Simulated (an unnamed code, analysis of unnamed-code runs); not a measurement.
# Formation energy and levels of the vacancy V_C in MgB2C2 (Pnnm)

Aim: at which Fermi levels does V_C in MgB2C2 (Pnnm) change its charge? The model is a cell of 60 host atoms with 1 C taken out.

Main program and level: unnamed code; place-levels on PBEsol runs: charge-transition levels and formation energies with image-charge correction and potential alignment at the atomic sites; PAW set soft_1.

## Step 1: Set-up

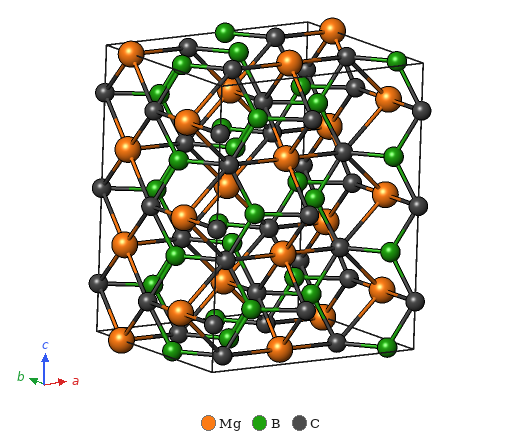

The starting structure, seen slightly off an axis (magnesium orange, boron green, carbon dark grey). Some periodic images of atoms are drawn too.

The cell holds 59 atoms: 12 Mg, 24 B and 23 C. Its edges and angles: a = 8.528 Å, b = 8.528 Å, c = 8.298 Å, α = 90.0°, β = 90.0°, γ = 65.6°. It derives from MgB2C2 (space group Pnnm). Nearest the centre at fractional (0.503, 0.718, 0.500): B28 at 1.57 Å, B48 at 1.59 Å, B29 at 1.59 Å, Mg43 at 2.33 Å, Mg24 at 2.33 Å, Mg22 at 2.39 Å, C59 at 2.72 Å, C39 at 2.72 Å.

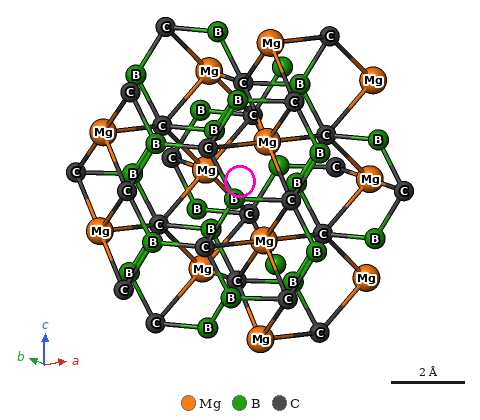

The atoms within 5 Å of the centre. A ring marks the centre wherever it is empty.

Known beforehand: the electronic dielectric constant, (10.49, 6.47, 9.36), and the static one, (15.97, 10.30, 13.23), from a response run on this crystal (DFPT, PBEsol) at that run's own cell.

The cell's shortest repeat is 8.3 Å.

## Step 2: The runs of each charge state

A transition level is the Fermi level at which two charge states cost the same, so each charge needs its own total energy, at its own relaxed structure.

Random displacements of about 0.05 Å break the site symmetry at the start, so that the relaxation can reach a distorted minimum if there is one. Forces are taken at the zone centre alone. The cell holds 1 electron fewer than the neutral one, with a uniform background that keeps it neutral on the whole. The electron count is odd, so at least one spin is unpaired; this run locks the moment at 1 μB.

The sampling was tested on the host first: at the k-points planned (1x1x1 Gamma-centred) its energy lies -0.011 eV an atom from the dense-mesh value, under the bound of 0.02 eV set for this test; that bounds the host's error, not the defect's.

One state's input; the others differ in charge, spin, start and seed, and in occupations where the table says so.

qp1_M1.relax_smeared/input.yaml reads:

```yaml
crystal:
  lattice:
    - [4.61713647, 7.17054466, 0.0]
    - [-4.61713647, 7.17054466, 0.0]
    - [0.0, 0.0, 8.29776874]
  atoms:
    - { symbol: Mg, position: [0.0, 0.5, 0.16666667] }
    - { symbol: Mg, position: [0.5, 0.0, 0.16666667] }
[... 5 atom lines left out ...]
    - { symbol: B, position: [0.69313179, 0.57726897, 0.16666667] }
[... 5 atom lines left out ...]
    - { symbol: C, position: [0.502565, 0.71825059, 0.16666667] }
[... 7 atom lines left out ...]
    - { symbol: Mg, position: [0.5, 0.0, 0.5] }
[... 1 atom line left out ...]
    - { symbol: Mg, position: [0.5, 0.5, 0.33333333] }
    - { symbol: B, position: [0.30686821, 0.42273103, 0.5] }
    - { symbol: B, position: [0.80686821, 0.92273103, 0.5] }
    - { symbol: B, position: [0.19313179, 0.07726897, 0.5] }
    - { symbol: B, position: [0.69313179, 0.57726897, 0.5] }
    - { symbol: B, position: [0.42273103, 0.80686821, 0.33333333] }
[... 4 atom lines left out ...]
    - { symbol: C, position: [0.497435, 0.28174941, 0.5] }
[... 3 atom lines left out ...]
    - { symbol: C, position: [0.28174941, 0.997435, 0.33333333] }
    - { symbol: C, position: [0.78174941, 0.497435, 0.33333333] }
[... 1 atom line left out ...]
    - { symbol: Mg, position: [0.5, 0.0, 0.83333333] }
[... 1 atom line left out ...]
    - { symbol: Mg, position: [0.5, 0.5, 0.66666667] }
[... 3 atom lines left out ...]
    - { symbol: B, position: [0.69313179, 0.57726897, 0.83333333] }
    - { symbol: B, position: [0.42273103, 0.80686821, 0.66666667] }
[... 4 atom lines left out ...]
    - { symbol: C, position: [0.502565, 0.71825059, 0.83333333] }
[... 4 atom lines left out ...]
    - { symbol: C, position: [0.28174941, 0.997435, 0.66666667] }
    - { symbol: C, position: [0.78174941, 0.497435, 0.66666667] }
  host:
    repeats: [1, 1, 3]
    atoms:
      - { symbol: Mg, position: [0.0, 0.5, 0.5] }
      - { symbol: Mg, position: [0.5, 0.0, 0.5] }
      # ... 18 more atoms of the perfect host
total_charge: 1
basis:
  ecutwfc: 420
  xc_grid: 2
hamiltonian:
  xc: pbesol
  pseudopotentials: { kind: paw, paw: { folder: soft_1 }, xc_functional: pbe }
kpoints:
  mp_grid: { grid: [1, 1, 1] }
magnetization:
  spin_polarized: true
  initial_magnetization: 1
  spin_locking: { lock_magnetization: hard }
scf:
  occupations: { method: fermi_dirac, width: 0.01 }
  max_iter: 60
output:
  forces: true
  charged_corrections:
    epsilon: [10.49, 6.47, 9.36]
    static_epsilon: [15.97, 10.3, 13.23]
    defect_position: [0.502565, 0.718251, 0.5]
relax:
  f_tol: 0.01
  max_steps: 80
  random_displacement: { amplitude: 0.05, seed: 3043 }
checkpoint:
  write: "../qp1_M1.relax_smeared.run"
  compress: false
  write_wavefunctions: true
  write_every: 100000
```

Run with:

```
$ dft run input.yaml --threads 4 --pin off --max-ram 7536MiB --backend cpu --events-out ev --progress --plain --runs-dir out
```

The run of this state that the levels use, under PBEsol:

qp1_M1.point/input.yaml reads:

```yaml
crystal:
  checkpoint: "../qp1_M1.relax_smeared.run"
  host: checkpoint
total_charge: 1
basis:
  ecutwfc: 420
  xc_grid: 2
hamiltonian:
  xc: pbesol
  pseudopotentials: { kind: paw, paw: { folder: soft_1 }, xc_functional: pbe }
kpoints:
  mp_grid: { grid: [1, 1, 1] }
magnetization:
  spin_polarized: true
  initial_magnetization: 1
  spin_locking: { lock_magnetization: hard }
scf:
  occupations: { method: fermi_dirac, width: 0.01 }
  max_iter: 60
output:
  forces: true
  eigenvalues: true
  charged_corrections:
    epsilon: [10.49, 6.47, 9.36]
    static_epsilon: [15.97, 10.3, 13.23]
    defect_position: [0.502565, 0.718251, 0.5]
  eigenstates: { localisation: true }
  populations: true
  efg: {}
  band_densities: [{ bands: [v1, v1] }, { bands: [c1, c1] }]
  write_density: true
  write_potential: true
  volumetric_format: npy
checkpoint:
  read: "../qp1_M1.relax_smeared.run"
  write: "../qp1_M1.point.run"
  compress: false
  write_wavefunctions: false
  write_every: 100000
```

Relaxations under PBEsol at the zone centre alone; times on 4 threads of Arm Neoverse V2, shared host:

```tsv
charge	moment (μB)	occupations	outcome	steps	largest displacement against the far atoms (Å)	time
0	0	fermi-dirac	converged	9	0.17	17 s
+1	1	fermi-dirac	converged	9	0.14	33 s
+2	0	fermi-dirac	converged	10	0.20	19 s
0	2	fermi-dirac	converged	9	0.14	37 s
```

Single points under PBEsol at the zone centre alone; times on 4 threads of Arm Neoverse V2, shared host:

```tsv
charge	moment (μB)	occupations	outcome	time
0	0	fermi-dirac	converged	1.9 s
+1	1	fermi-dirac	converged	9.3 s
+2	0	fermi-dirac	converged	1.8 s
0	2	fermi-dirac	converged	7.8 s
```

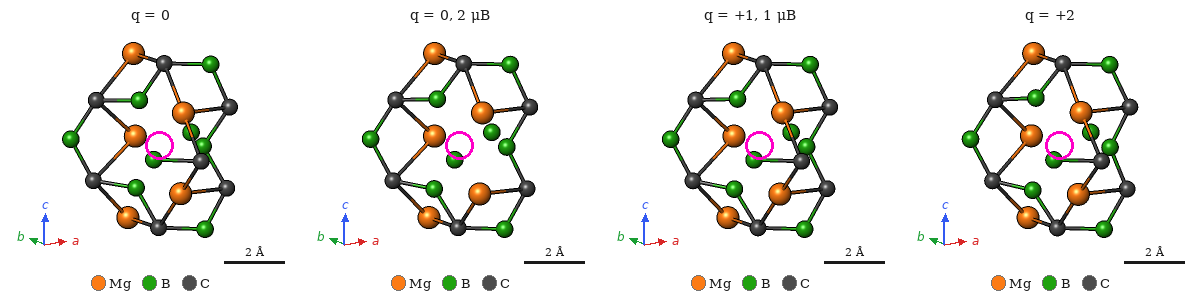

The structures near the centre after relaxation with PBEsol, by charge. A ring marks the centre wherever it is empty. Bonds to atoms that aren't drawn are left out.

Distances (Å) from the ideal centre to the nearest atoms after relaxation with PBEsol:

```tsv
charge	moment (μB)	1.	2.	3.	4.	5.	6.
0	0	B 1.47	B 1.65	B 1.66	Mg 2.26	Mg 2.33	Mg 2.33
0	2	B 1.58	B 1.72	B 1.72	Mg 2.29	Mg 2.34	Mg 2.34
+1	1	B 1.59	B 1.72	B 1.73	Mg 2.29	Mg 2.33	Mg 2.34
+2	0	B 1.71	B 1.77	B 1.77	Mg 2.34	Mg 2.34	Mg 2.37
```

## Step 3: Placing the levels, PBEsol

A charged cell interacts with its images and the background, and its potential has another zero than the host's. place-levels removes the first by a point-charge model, screened by the static dielectric constant since the ions have relaxed around the charge, and the second by comparing potentials at atoms far from the defect.

The host is a run of the defect-free crystal in the same cutoffs, grids and k-points, so that basis and sampling errors cancel in part in the differences. Its band edges come from a run of the primitive cell that searches the zone for them. The host is run in a cell of 20 atoms on a matching mesh. Chemical potentials are energies per atom of C (diamond), run with the same functional and cutoff. Carbon is taken as diamond, which semilocal functionals can put about 0.1 eV an atom over graphite.

levels.point.yaml reads:

```yaml
host:
  run: host.point.run
  levels_from: { run: edges.point.run }
states: [q0.point.run, qp1_M1.point.run, qp2.point.run, q0_M2.point.run]
geometry_from:
  q0.point.run: q0.relax_smeared.run
  qp1_M1.point.run: qp1_M1.relax_smeared.run
  qp2.point.run: qp2.relax_smeared.run
  q0_M2.point.run: q0_M2.relax_smeared.run
  host.point.run: host.relax.run
chemical_potentials:
  C:
    energy: -246.668769
    dataset: "<sha256 of the dataset>"
epsilon: [10.49, 6.47, 9.36]
static_epsilon: [15.97, 10.3, 13.23]
vertical:
  - { from: qp1_M1.point.run, to: qp1_M1.point_neutral.run }
  - { from: qp2.point.run, to: qp2.point_neutral.run }
```

Run with:

```
$ dft place-levels levels.point.yaml -- --threads 4 --pin off --max-ram 7536MiB
```

Numbers of over 12 decimals in the logs are rounded to 6 here.

The log of the run:

```text
[... repeated set-up lines and file paths are left out, and long positions are rounded to six places ...]
(+2/+1) 0.290 eV above the valence edge, 0.964 eV under the conduction edge
(+1/0) 0.509 eV above the valence edge, 0.745 eV under the conduction edge
formation energy of charge +2: +2.983 eV with the Fermi level at the valence edge
formation energy of charge +1: +3.273 eV with the Fermi level at the valence edge
formation energy of charge 0: +3.782 eV with the Fermi level at the valence edge
vertical +1 to 0: no energy, since no alignment is typed
  the change from vertical[0].from (qp1_M1.point.run) to vertical[0].to (qp1_M1.point_neutral.run): by its potential at epsilon [10.49, 6.47, 9.36] it stands at 0.593 0.659 0.499, with an rms radius of about 3.4 Å (1.7 2.1 2.0 Å across the planes of the [...]
vertical +2 to 0: no energy, since no alignment is typed
  the change from vertical[1].from (qp2.point.run) to vertical[1].to (qp2.point_neutral.run): by its potential at epsilon [10.49, 6.47, 9.36] it stands at 0.604 0.661 0.500, with an rms radius of about 3.5 Å (1.7 2.2 2.1 Å across the planes of the cell's [...]
  edges by pbesol of host.levels_from (edges.point.run), its mesh sampled to repeats of 27.66 Å (the valence edge +0.052 eV and the conduction edge -0.169 eV from those of the host's own run), gap 1.254 eV; the host is sampled to repeats of 8.30 Å
  the defect's cells are sampled to repeats of 8.30 Å, like sampling
  charge +2: -32305.0377 eV with its correction of +0.234 eV, at epsilon [15.97, 10.3, 13.23], aligned at sites: -0.2706 eV, mean over 30 atomic sites at or beyond 4.15 Å from the host's site at [0.5044, 0.7159, 0.5000] by the defect at [0.5026, 0.7183, [...]
  charge +1: -32296.5798 eV with its correction of -0.029 eV, at epsilon [15.97, 10.3, 13.23], aligned at sites: -0.2228 eV, mean over 30 atomic sites at or beyond 4.15 Å from the host's site at [0.5044, 0.7159, 0.5000] by the defect at [0.5026, 0.7183, [...]
  charge 0: +0.000 eV for its dipole among its images, +0.208 omitted
  charge 0: states[3] (q0_M2.point.run) stands 0.583 eV higher, with a moment of 2.00 μB against 0.00
  of states[2] (qp2.point.run): it parts from the run at its places by a charge that spreads by about 2.2 Å along one vector (1.3 Å or more is wide), by its potential at epsilon [10.49, 6.47, 9.36], taken for that of held ions (one typed too small widens it), [...]
  of states[1] (qp1_M1.point.run): it parts from the run at its places by a charge that spreads by about 2.1 Å along one vector (1.3 Å or more is wide), by its potential at epsilon [10.49, 6.47, 9.36], taken for that of held ions (one typed too small widens [...]
  of states[0] (q0.point.run): its only k-point is the zone centre, where a defect's energies can be off by tenths of an eV or more: see "From the zone centre to a mesh" in the quickstart; [...]
  of states[3] (q0_M2.point.run): its only k-point is the zone centre, where a defect's energies can be off by tenths of an eV or more: see "From the zone centre to a mesh" in the quickstart; [...]
  of vertical[0].from (qp1_M1.point.run): its only k-point is the zone centre, where a defect's energies can be off by tenths of an eV or more: see "From the zone centre to a mesh" in the quickstart; [...]
  of vertical[0].to (qp1_M1.point_neutral.run): its only k-point is the zone centre, where a defect's energies can be off by tenths of an eV or more: see "From the zone centre to a mesh" in the quickstart; [...]
  of vertical[1].from (qp2.point.run): its only k-point is the zone centre, where a defect's energies can be off by tenths of an eV or more: see "From the zone centre to a mesh" in the quickstart; [...]
  of vertical[1].to (qp2.point_neutral.run): its only k-point is the zone centre, where a defect's energies can be off by tenths of an eV or more: see "From the zone centre to a mesh" in the quickstart; [...]
```

Run time: 0.3 s. Hardware: 4 threads of Arm Neoverse V2, shared host.

Levels between the charges placed, in eV above the valence top:

```tsv
	gap (eV)	(+2/+1)	(+1/0)
PBEsol	1.25	0.29	0.51
```

Corrections by state:

```tsv
charge	moment (μB)	image terms and alignment (eV)	band filling (eV)	ε used	over the lowest of its charge, as the program ranks them, band filling apart (eV)
+2	0.0	0.234	-	principal values (10.30, 13.23, 15.97)	0.000
+1	1.0	-0.029	-	principal values (10.30, 13.23, 15.97)	0.000
0	0.0	0.000	-	-	0.000
0	2.0	0.000	-	-	0.583
```

The charged structures listed were also run neutral, and place-levels reads from each pair, by the potential or the spins, how wide the charge is by which they differ; that can be the carrier of either run.

```tsv
charge	rms radius (Å)	spread where it is widest against the cell (Å)	wide from (Å)	reading
+2	3.5	2.23	1.34	wide
+1	3.4	2.13	1.34	wide
```

The neutral runs of these pairs need not share the spin of the lowest neutral state, and very wide values only mean spread over the cell.

From the program's caveats on the states, each cut to its opening words:

- charge +2: it parts from the run at its places by a charge that spreads by about 2.2 Å along one vector (1.3 Å or more is wide), by its potential at epsilon [10.49, 6.47, [...]
- charge +2, +1 (1 μB), 0, 0 (2 μB): its only k-point is the zone centre, where a defect's energies can be off by tenths of an eV or more
- charge +2: its displacements don't fall off away from the defect: farther atoms stand 0.03 Å off the host's places
- charge +1 (1 μB): it parts from the run at its places by a charge that spreads by about 2.1 Å along one vector (1.3 Å or more is wide), by its potential at epsilon [10.49, 6.47, [...]
- charge +1 (1 μB): its alignment with the host at atomic sites is doubtful: the mean over the far sites moves by -0.0775 eV from their farther parts to their nearer, more than [...]
- charge +1 (1 μB): the far atoms show a dipole or second moment of the defect's charge, for which the correction takes or leaves out 0.091 eV: further moments aren't read, and [...]
- charge +1 (1 μB): its displacements don't fall off away from the defect: farther atoms stand 0.032 Å off the host's places
- charge +1 (1 μB): flagged: stability check not made
- charge 0: its alignment with the host at atomic sites is doubtful: the mean over the far sites moves by -0.0978 eV from their farther parts to their nearer, more than [...]
- charge 0: the far atoms show a dipole or second moment of the defect's charge, for which the correction takes or leaves out 0.208 eV: further moments aren't read, and [...]
- charge 0: its displacements don't fall off away from the defect: farther atoms stand 0.033 Å off the host's places
- charge 0 (2 μB): its alignment with the host at atomic sites is doubtful: the mean over the far sites moves by -0.1220 eV from their farther parts to their nearer, more than [...]
- charge 0 (2 μB): the far atoms show a dipole or second moment of the defect's charge, for which the correction takes or leaves out 0.089 eV: further moments aren't read, and [...]
- charge 0 (2 μB): its moments are held at its close (magnetization.spin_locking), by a field of 0.144 eV a Bohr magneton, and its energy and levels are of the state that this [...]

Chemical potentials of the elements' reference phases, run alike. Formation energies (elemental references), with the Fermi level at the valence top and at the conduction bottom (gap 1.25 eV):

```tsv
charge	at valence top (eV)	at conduction bottom (eV)	correction included (eV)
+2	2.98	5.49	0.23
+1	3.27	4.53	-0.03
0	3.78	3.78	0.00
```

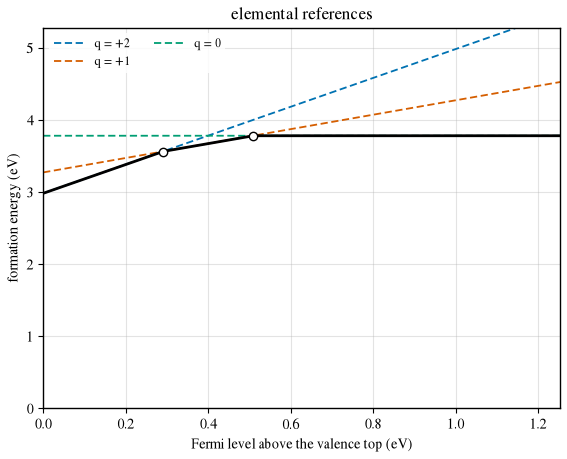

Formation energy against Fermi level; the thick line follows the lowest charge state and circles mark the transition levels.

## Step 4: Summary of results

| Property | Result |
| --- | --- |
| gap of the host | 1.25 eV (PBEsol) |
| level (plus 2/plus 1) | 0.29 eV above the valence top |
| level (plus 1/0) | 0.51 eV above the valence top |
| lowest of the charges placed, just above the valence top (0.02 eV) | +2 |
| lowest of the charges placed, just below the conduction bottom (0.02 eV) | 0 |
| lowest formation energy at mid-gap of the charges run, elemental references | 3.78 eV |

Of the charges placed (0, +1 and +2), the lowest changes at 0.29 eV (+2/+1) and 0.51 eV (+1/0) above the valence top, in a gap of 1.25 eV. Charges above +2 and below 0 were not placed, so these runs say nothing of levels that involve them. States placed: +2 at 0 μB; +1 at 1 μB; 0 at 0 μB and 2 μB. Other spin states or structures, where not listed, weren't placed. The program doubts the alignment of potentials for at least one state, a sign that the cell is small. What this leaves open: sampling at the zone centre alone can move energies of charged and open-shell states by tenths of an eV or more in cells of this size; the images are only 8.3 Å apart; PBEsol makes the gap too small and tends to spread out bound carriers.

[Logs are printed without paths, hosts, clocks, repeated set-up lines and the standing remarks that a program may print on its own settings, such as how far it seeks lower states.]

[Hosts, paths, dates, database ids (printed as entryN), source tags and the programs' standing remarks are cut or masked in the printed files.]

[Where a table of states has a column of steps, it counts the stored structures, which are thinned; the runs took as many ionic steps or more.]

[A defect's name tells the site on which it was built; relaxed atoms can leave that site.]

[For some hosts the program warned that the k-mesh of the response run may be too coarse for force constants and the static dielectric constant; such warnings are not shown here.]
